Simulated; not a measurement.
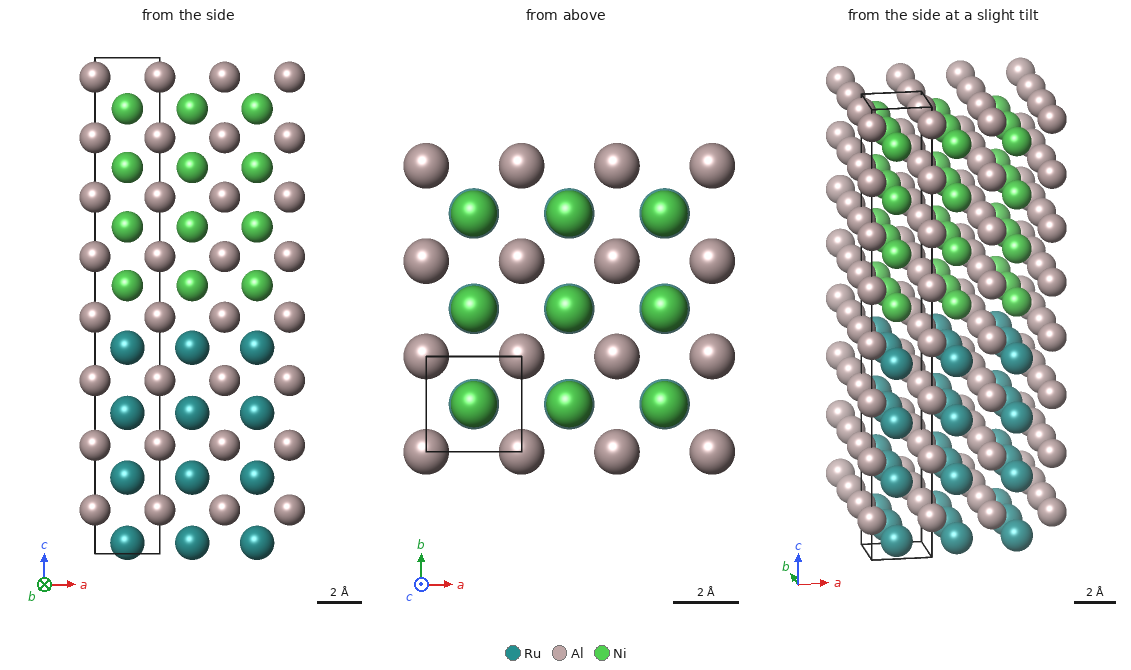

A spheres-only picture of a periodic stack of two materials, seen from the side, from above and from the side at a slight tilt; the box is the simulation cell in a reduced setting, and 3×3 cells are drawn in the plane (a layer on the cell's face shows at both ends).

Q: Which materials form the stack, and in what orientation?

A: AlRu (1 0 0) (Pm-3m, 8 atoms) and AlNi (1 0 0) (Pm-3m, 8 atoms).

Q: Give the in-plane cell and the period of the stack.

A: The in-plane vectors are 2.98 and 2.98 Å long, those of AlRu, to which AlNi is strained; the stack repeats after 22.8 Å.

The atoms and the stacking vector were relaxed with DFT PBEsol, scalar-relativistic, plane waves, PAW, the in-plane cell held. The two parents, named as they started, are listed structures, not always the stable forms, and thin layers can change their stacking on relaxation.

Run time: the PBEsol cell relaxation behind this (16 atoms in its input) needed 2.3 min on 4 threads of Arm Neoverse V2, with a peak memory of 1.2 GiB. The host was shared with other jobs. The program was a development build.
